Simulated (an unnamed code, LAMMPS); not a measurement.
# A frame of liquid ZrO2 from 3073 K, run at 600 K (126 atoms): a short ab initio trajectory

Wanted: a short trajectory of a frame of liquid ZrO2 from 3073 K, run at 600 K (126 atoms) with its pair distributions.

Method: Kohn-Sham DFT, PBE, PAW (set soft_2), plane waves, in the unnamed code.

### Step 1. The structure

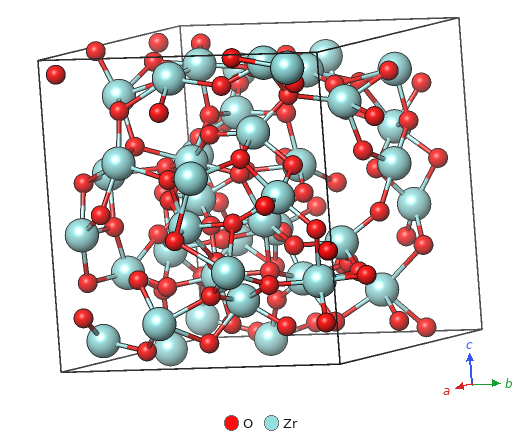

The cell as given, slightly off an axis (oxygen red, zirconium light teal). Bonds to atoms that aren't drawn are left out. Some periodic images of atoms are drawn too.

The cell holds 126 atoms: 84 O and 42 Zr. Its edges and angles: a = 12.353 Å, b = 12.353 Å, c = 12.353 Å, α = 90.0°, β = 90.0°, γ = 90.0°. 126 atoms (84 O, 42 Zr) placed at random at 4.46 g/cm³, melted at 4500 K for 20 ps at fixed volume with the Morse and Coulomb pair potential with partial charges (Pedone, Malavasi, Menziani, Cormack and Segre, J. Phys. Chem. B 110, 11780 (2006)). Snapshot at the end of a hold of 20 ps at 3073 K and zero pressure.

Limits known from the start: The network of bonds at the start is that of the classical potential that made the cell. The cell was made at 3073 K but the dynamics is set to 600 K: the trajectory isn't one at 3073 K. Only the Γ point is sampled, in a cell whose shortest periodic width is 12 Å.

### Step 2. Making the structure

A classical potential supplies the starting structure, since it reaches far longer times than DFT.

This step: classical MD, Morse and Coulomb pair potential with partial charges (Pedone, Malavasi, Menziani, Cormack and Segre, J. Phys. Chem. B 110, 11780 (2006)) (LAMMPS 22 Jul 2025 - Update 4).

in.lmp

```
# melt-quench of O84Zr42
units metal
atom_style charge
boundary p p p
region box block 0 12.4475 0 12.4475 0 12.4475
create_box 2 box
mass 1 15.9990   # O
mass 2 91.2240   # Zr
create_atoms 1 random 84 649187 NULL overlap 1.5 maxtry 2000
create_atoms 2 random 42 649194 NULL overlap 1.5 maxtry 2000
pair_style hybrid/overlay pedone 5.5 coul/long 8.0
pair_coeff * * coul/long
pair_coeff 1 1 pedone 0.042395 1.379316 3.618701 22   # O-O
pair_coeff 1 2 pedone 0.206237 2.479675 2.436997 1   # Zr-O
set type 1 charge -1.2
set type 2 charge 2.4
kspace_style pppm 1.0e-4
neigh_modify delay 0 every 1 check yes
thermo_style custom step time temp pe press density
thermo_modify norm yes
timestep 0.002
thermo 100
min_style cg
minimize 1e-4 1e-4 200 2000
reset_timestep 0
velocity all create 4500 649188 mom yes dist gaussian
fix lim all nve/limit 0.05
fix lan all langevin 4500 4500 0.2 649189 zero yes
thermo 500
run 1000 post no
unfix lim
unfix lan
thermo 1666
fix md all nvt temp 4500 4500 0.2
# [... 10 lines left out ...]
compute msd all msd com yes
thermo 2500
fix md all npt temp 3073 3073 0.2 iso 0 0 2
run 10000 post no
print "== T3073: mean square displacement over the hold $(c_msd[4]:%.2f) A^2"
unfix md
uncompute msd
write_dump all custom T3073.dump id type xs ys zs modify sort id
```

On the command line:

```
> lmp -in in.lmp -log none -nocite
```

Numbers of over 12 decimals in the logs are rounded to 6 here.

What it wrote:

```text
LAMMPS (22 Jul 2025 - Update 4)
Created orthogonal box = (0 0 0) to (12.4475 12.4475 12.4475)
Created 84 atoms
Created 42 atoms
PPPM initialization ...
  G vector (1/distance) = 0.3906036
  grid = 15 15 15
  estimated relative force accuracy = 4.225848e-05
   Step          Time           Temp          PotEng         Press         Density
         0   0              0             -1.3558448      909401.45      4.4559489
        92   0.184          0             -15.008405     -76104.264      4.4559489
Minimization stats:
  Stopping criterion = energy tolerance
[... 25 lines left out ...]
   Step          Time           Temp          PotEng         Press         Density
[... 4 lines left out ...]
   Step          Time           Temp          PotEng         Press         Density
[... 2 lines left out ...]
     25000   50             3233.6897     -14.645859     -27201.211      4.7279581
     27500   55             2665.2433     -14.705444      12361.293      4.8231104
     30000   60             3104.534      -14.663279     -17392.075      4.6445496
     31000   62             3355.5474     -14.673813     -12130.193      4.5589171
== T3073: mean square displacement over the hold 28.18 A^2
```

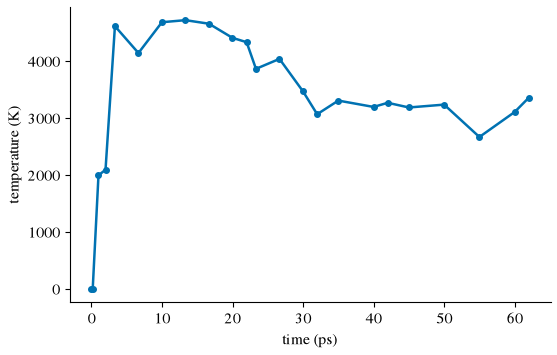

Temperature against time.

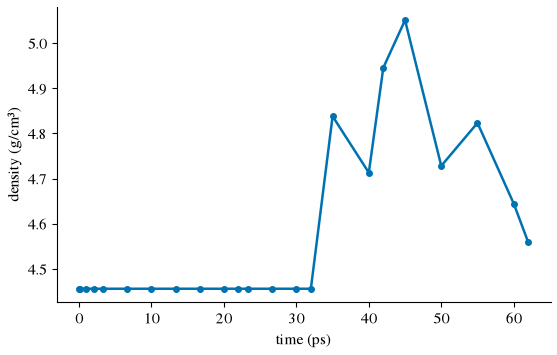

Density, plotted against time.

### Step 3. Single point at the start

The forces at the start show how far the geometry lies from a minimum of this functional.

input.yaml

```yaml
crystal:
  lattice:
    - [12.35307, 0.0, 0.0]
    - [0.0, 12.35307, 0.0]
    - [0.0, 0.0, 12.35307]
  atoms:
    - { symbol: O, position: [0.84091, 0.57185, 0.44434] }
    - { symbol: O, position: [0.90248, 0.50502, 0.22006] }
    - { symbol: O, position: [0.15954, 0.27893, 0.82647] }
    - { symbol: O, position: [0.60843, 0.66481, 0.34638] }
    - { symbol: O, position: [0.14751, 0.16899, 0.44585] }
    - { symbol: O, position: [0.30682, 0.51526, 0.74073] }
    - { symbol: O, position: [0.13661, 0.41242, 0.58152] }
    - { symbol: O, position: [0.30657, 0.25304, 0.34279] }
    - { symbol: O, position: [0.5649, 0.46638, 0.57607] }
    - { symbol: O, position: [0.67233, 0.28937, 0.89456] }
    - { symbol: O, position: [0.69945, 0.16843, 0.68581] }
    - { symbol: O, position: [0.84846, 0.23439, 0.04432] }
    - { symbol: O, position: [0.35481, 0.88945, 0.06965] }
    - { symbol: O, position: [0.14434, 0.59839, 0.23269] }
    - { symbol: O, position: [0.51222, 0.32283, 0.4075] }
    - { symbol: O, position: [0.49179, 0.87604, 0.63214] }
    - { symbol: O, position: [0.42862, 0.95683, 0.87915] }
    - { symbol: O, position: [0.21508, 0.92415, 0.29684] }
    - { symbol: O, position: [0.98248, 0.76442, 0.51161] }
    - { symbol: O, position: [0.89756, 0.38139, 0.59536] }
    - { symbol: O, position: [0.48946, 0.33561, 0.7591] }
    - { symbol: O, position: [0.90602, 0.25264, 0.27841] }
    - { symbol: O, position: [0.59996, 0.88623, 0.25608] }
    - { symbol: O, position: [0.7026, 0.05565, 0.99551] }
    - { symbol: O, position: [0.28714, 0.18764, 0.66767] }
    - { symbol: O, position: [0.09194, 0.32352, 0.23042] }
    - { symbol: O, position: [0.63991, 0.70055, 0.83088] }
    - { symbol: O, position: [0.51446, 0.17919, 0.59818] }
    - { symbol: O, position: [0.96022, 0.67299, 0.9857] }
    - { symbol: O, position: [0.81174, 0.44044, 0.06031] }
    - { symbol: O, position: [0.8628, 0.62667, 0.65233] }
    - { symbol: O, position: [0.40386, 0.74675, 0.83696] }
    [... 88 atom lines left out ...]
    - { symbol: Zr, position: [0.01495, 0.21032, 0.85562] }
    - { symbol: Zr, position: [0.04225, 0.53497, 0.89301] }
    - { symbol: Zr, position: [0.33597, 0.54758, 0.21309] }
    - { symbol: Zr, position: [0.60026, 0.05862, 0.27326] }
    - { symbol: Zr, position: [0.62934, 0.03201, 0.59409] }
    - { symbol: Zr, position: [0.21539, 0.76446, 0.15812] }
kpoints:
  mp_grid: { grid: [1, 1, 1] }
hamiltonian:
  xc: pbe
scf:
  occupations: { method: fermi_dirac, width: 0.265 }
output:
  forces: true
```

On the command line:

```
> dft run input.yaml --threads 6 --pin off --max-ram 76800MiB --backend cuda --events-out ev --progress --plain --runs-dir out
```

What it wrote:

```text
band count auto-derived: 673 (N_el = 1008.0; filled up to band 504; 630 by the electrons, moments and atoms)
Engine: dft, x86_64-unknown-linux-gnu
Pseudopotentials: kind: paw
Pseudopotential: O, paw, valence charge 6, recommended cutoff 420 eV (normal), O.paw
Pseudopotential: Zr, paw, valence charge 12, recommended cutoff 420 eV (normal), Zr.paw
Functional definition: PBE
  parameter kappa = 0.804
  parameter beta = 0.066725
  exchange = pbe_x(kappa = kappa, mu = beta*pi^2/3)
  correlation = pbe_c(beta = beta)
device memory: the entry about to start is reckoned to put 5.4 GiB on a device that reports 64.5 GiB free
GPU FFT provider: cuFFT
GPU libraries: cuBLAS 13.8.2, cuFFT 12.4.0, cuSOLVER 12.3.4
Crystal: 126 atoms, lattice volume = 1885.058 Å³
Basis set: ecut = 420 eV, 37073 PW (Γ), exchange–correlation on 180×180×180 points (8 copies of the dense FFT grid, shifted against one another)
Bands: 673, of which v1, the nominal top of the filled ones, is band 504 counted from 1 (503 counted from 0)
Symmetry: 1 space group operations
Space group: P1 (ITA 1), of the structure as read, at distance tolerance 1.2e-4 Å
k-points: 1
Non-local potential: O, projectors of the file, l = 0: 2, l = 1: 2, l = 2: 1
Non-local potential: Zr, projectors of the file, l = 0: 3, l = 1: 2, l = 2: 2, l = 3: 2
PAW form: soft (Blöchl's): semilocal exchange-correlation on the pseudo side does not see the compensation charge
PAW one-centre angular grid: O, 110 points (default); XC on 64 Gauss nodes
PAW one-centre angular grid: Zr, 590 points (default); XC on 64 Gauss nodes
Initial density: superposition of atomic densities (neutral atoms: chi_scale 0, normalization atom), corrected by the library's trained network
Initial wavefunctions: pseudopotential atomic-orbital guess
GPU buffer pool allocated for 729000 grid points (all kernels)
GPU transforms: local potential and band sums: pruned to the plane-wave sphere, on 81×81×81
Functional: x = pbe(κ = 0.804, μ = 0.219515), c = pbe(β = 0.066725)
SCF iter   1: F=—  HF=-223542.684018 eV  |F-HF|=—  |Δ(HF+E_count)|=         —  Δρ=6.22e-3  dr2=1.11e0  ethr=1.77e-3  ⟨swp⟩=5.0  Hψ=2397  notcnv=0
preconditioner: auto → LDOS  [insulator: Δε(μ)=0.789 eV  Ē_g=10.439 eV  σ=0.265 eV  W_gap=0.63  n_scr=460 (ndim 8)  ℏωp=22.2 eV  f_vac=0.101  D(μ)=5.81/eV (n_scr^D=18)  ε∞_Penn≈5.5  β→1.0]
SCF iter   2: F=—  HF=-223543.103963 eV  |F-HF|=—  |Δ(HF+E_count)|=   4.20e-1  Δρ=9.71e-3  dr2=2.76e0  ethr=1.10e-4  ⟨swp⟩=2.0  Hψ=1089  notcnv=0
SCF iter   3: F=—  HF=-223542.722900 eV  |F-HF|=—  |Δ(HF+E_count)|=   3.81e-1  Δρ=5.78e-3  dr2=7.45e-1  ethr=1.10e-4  ⟨swp⟩=2.0  Hψ=1068  notcnv=0
SCF iter   4: F=—  HF=-223542.589848 eV  |F-HF|=—  |Δ(HF+E_count)|=   1.33e-1  Δρ=1.06e-3  dr2=3.45e-2  ethr=7.39e-5  ⟨swp⟩=2.0  Hψ=1044  notcnv=0
SCF iter   5: F=—  HF=-223542.585272 eV  |F-HF|=—  |Δ(HF+E_count)|=   4.58e-3  Δρ=3.28e-4  dr2=2.24e-3  ethr=3.42e-6  ⟨swp⟩=2.0  Hψ=925  notcnv=0
SCF iter   6: F=—  HF=-223542.583334 eV  |F-HF|=—  |Δ(HF+E_count)|=   1.94e-3  Δρ=1.42e-4  dr2=3.48e-4  ethr=2.23e-7  ⟨swp⟩=2.0  Hψ=977  notcnv=0
SCF iter   7: F=—  HF=-223542.583425 eV  |F-HF|=—  |Δ(HF+E_count)|=   9.09e-5  Δρ=6.18e-5  dr2=5.43e-5  ethr=3.45e-8  ⟨swp⟩=2.0  Hψ=978  notcnv=0
SCF iter   8: F=—  HF=-223542.590016 eV  |F-HF|=—  |Δ(HF+E_count)|=   6.59e-3  Δρ=3.44e-5  dr2=2.08e-5  ethr=5.39e-9  ⟨swp⟩=2.0  Hψ=1178  notcnv=0
SCF iter   9: F=—  HF=-223542.590021 eV  |F-HF|=—  |Δ(HF+E_count)|=   5.04e-6  Δρ=1.54e-5  dr2=4.11e-6  ethr=2.06e-9  ⟨swp⟩=2.0  Hψ=955  notcnv=0
SCF iter  10: F=—  HF=-223542.590022 eV  |F-HF|=—  |Δ(HF+E_count)|=   4.16e-7  Δρ=8.85e-6  dr2=1.37e-6  ethr=4.08e-10  ⟨swp⟩=2.0  Hψ=986  notcnv=0
SCF iter  11: F=—  HF=-223542.590022 eV  |F-HF|=—  |Δ(HF+E_count)|=   4.20e-8  Δρ=4.32e-6  dr2=2.41e-7  ethr=1.36e-10  ⟨swp⟩=2.0  Hψ=930  notcnv=0
SCF iter  12: F=-223542.590022 eV  HF=-223542.590022 eV  |F-HF|=5.56e-9  |Δ(HF+E_count)|=   1.26e-7  Δρ=1.83e-6  dr2=4.09e-8  ethr=9.92e-12  ⟨swp⟩=4.0  Hψ=1687  notcnv=0
SCF 1 converged in 12 iterations: F = -223542.590022 eV  dr2 = 4.09e-8
  greatest PAW one-centre occupation: 0.996 electrons in one spin orbital (limit 2), on the Zr atom at site 118 (counted from 0), in its partial waves of l = 0
SCF converged after 12 iterations
Free energy (F): -223542.590022 eV
Harris-Foulkes:  -223542.590022 eV  (|F-HF|=5.56e-9)
Internal energy: -223541.111035 eV  (E = F + TS)
E sigma→0 (E₀):  -223541.850529 eV
Entropy (-TS):   -1.478986 eV (-11.738 meV/atom)
Fermi energy:    8.970218 eV
--- Per-component energies (eV) ---
  E_band       = -7208.092786
  E_kinetic    = 28565.137619
  E_local      = -73457.481265  (includes V_loc(G=0)·N_el)
  E_nonlocal   = 7223.976967
  E_hartree    = 26326.870181
  E_xc         = -12987.670889
  E_vxc        = -15919.660873  (∫ρ·V_xc dr)
  E_paw        = -137270.022256  (= ΣΔE_a)
  E_vpaw       = -6274.015481  (= ΣTr[D̂ρ^β])
  E_aug_tail   = 0.205195  (compensation charges beyond the density's cutoff)
  E_ewald      = -61942.126588
  E_smearing   = -1.478986  (= −TS)
  E_closure    = -0.000000  (closes the sum)
  Σ components = -223542.590022   (vs F -223542.590022, Δ=0.00e0)
--- Forces (eV/Å), atoms counted from 1 ---
  atom   1  O      0.23773163     0.16565433    -0.02952973
  atom   2  O      0.15900030    -2.52066567    -0.55214617
  atom   3  O      0.98999074     0.54368084     0.10289281
  atom   4  O      0.50450178    -0.66092886     0.91762105
  atom   5  O     -1.18248248     1.17653105    -0.10121307
  atom   6  O     -0.32755532    -0.05820501    -2.30314627
  atom   7  O      1.04046026     0.07669615     0.67888839
  atom   8  O     -0.70032268     0.56495743     1.01374236
  atom   9  O      0.27781625     1.10317622    -1.82176371
  atom  10  O      0.01816058    -0.25147824    -0.39541106
  atom  11  O      0.30091266     0.75305357     0.07902064
  atom  12  O      0.59061045     0.68872925    -0.76987395
  atom  13  O     -1.50519447    -0.01942076    -0.19406653
  atom  14  O      0.44799713     0.90530113    -0.40200024
[...]
atom 125  Zr     0.22925598     2.42619298    -1.62179741
  atom 126  Zr     2.60360232     1.58954350    -0.30046866
  max |Σ_I F_I| component: 4.88e-5 eV/Å
```

It took 3.8 s on 1 × NVIDIA H100 80GB HBM3 with 6 threads of AMD EPYC 7R13 (Zen 3), shared host; peak memory 1.3 GiB.

That memory is the host's; the program planned up to 5.4 GiB on the GPU.

Read from the output:

| Property | Result |
| --- | --- |
| free energy | -223542.5900 eV |
| free energy per atom | -1774.1475 eV/atom |
| SCF cycles | 12 |
| r.m.s. force component | 1.324 eV/Å |
| longest force | 5.92 eV/Å |
| Fermi energy | 8.97 eV |

The r.m.s. force component of 1.3 eV/Å sets the starting point.

Neighbours are counted within 2.82 Å (O-Zr).

Length of the force by element and coordination:

| element | coordination | atoms | mean length of the force (eV/Å) | spread | least | most |
| --- | --- | --- | --- | --- | --- | --- |
| O | all | 84 | 1.67 | 0.849 | 0.226 | 4.38 |
| O | 2 | 15 | 1.59 | 0.956 | 0.226 | 4.38 |
| O | 3 | 58 | 1.74 | 0.858 | 0.252 | 4.26 |
| O | 4 | 11 | 1.44 | 0.535 | 0.579 | 2.40 |
| Zr | all | 42 | 2.73 | 1.13 | 0.434 | 5.92 |
| Zr | 4 | 1 | 2.88 | 0 | 2.88 | 2.88 |
| Zr | 5 | 10 | 2.77 | 1.27 | 1.18 | 5.31 |
| Zr | 6 | 24 | 2.78 | 0.862 | 1.15 | 4.26 |
| Zr | 7 | 6 | 2.44 | 1.80 | 0.434 | 5.92 |
| Zr | 8 | 1 | 2.83 | 0 | 2.83 | 2.83 |

(Part 1 of 3 ends here.)

[Logs are printed without paths, hosts, clocks, repeated set-up lines and the standing remarks that a program may print on its own settings, such as how far it seeks lower states.]

[Hosts, paths, dates, database ids (printed as entryN), source tags and the programs' standing remarks are cut or masked in the printed files.]
